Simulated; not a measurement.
# ε₂ of Si by LDA, PBE and r²SCAN

Si in the cubic space group Fd3̄m, a = 5.427 Å. The same cell was run with LDA, PBE and r²SCAN on 8 × 8 × 8 k-points, for independent particles. The plot shows ε₂.

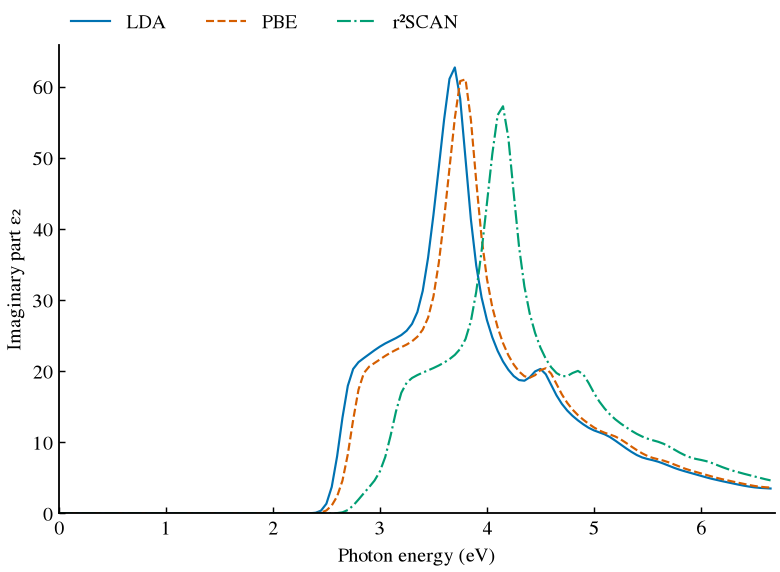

```
functional  smallest vertical gap (eV)     ε∞  one peak of ε₂ (eV)
       LDA                        2.53  14.12                  3.7
       PBE                        2.56  13.50                  3.8
    r²SCAN                        2.74  11.92                  4.1
```

r²SCAN opens the widest vertical gap, 2.74 eV, 0.21 eV more than LDA, and has the lowest ε∞. Moved up by 0.45 eV, the curve of LDA stays within 9 % of the tallest peak from that of r²SCAN. Small bumps can be left over from the k-mesh. Local fields are left out. With LDA the smallest gap of all, 0.47 eV on the mesh, is indirect; the weak absorption that sets in there needs phonons and is missing here. All of these functionals as a rule give too small a gap.

The crystal structure behind this run, an ordinary form of Si, was measured under non-ambient conditions.

Unless a measurement is named, the values are calculated.

Run times and hardware (SCF and optical response, Si, 2 atoms, k-mesh 7×7×7, dense mesh 8×8×8), all on 4 threads of Intel Xeon Platinum 8259CL at 2.50GHz (Skylake/Cascade Lake), shared host:

| level | cutoff | wall time |
| --- | --- | --- |
| PBE | 420 eV | 2.2 s |
| LDA | 420 eV | 2.2 s |
| r2SCAN | 500 eV | 3.6 s |
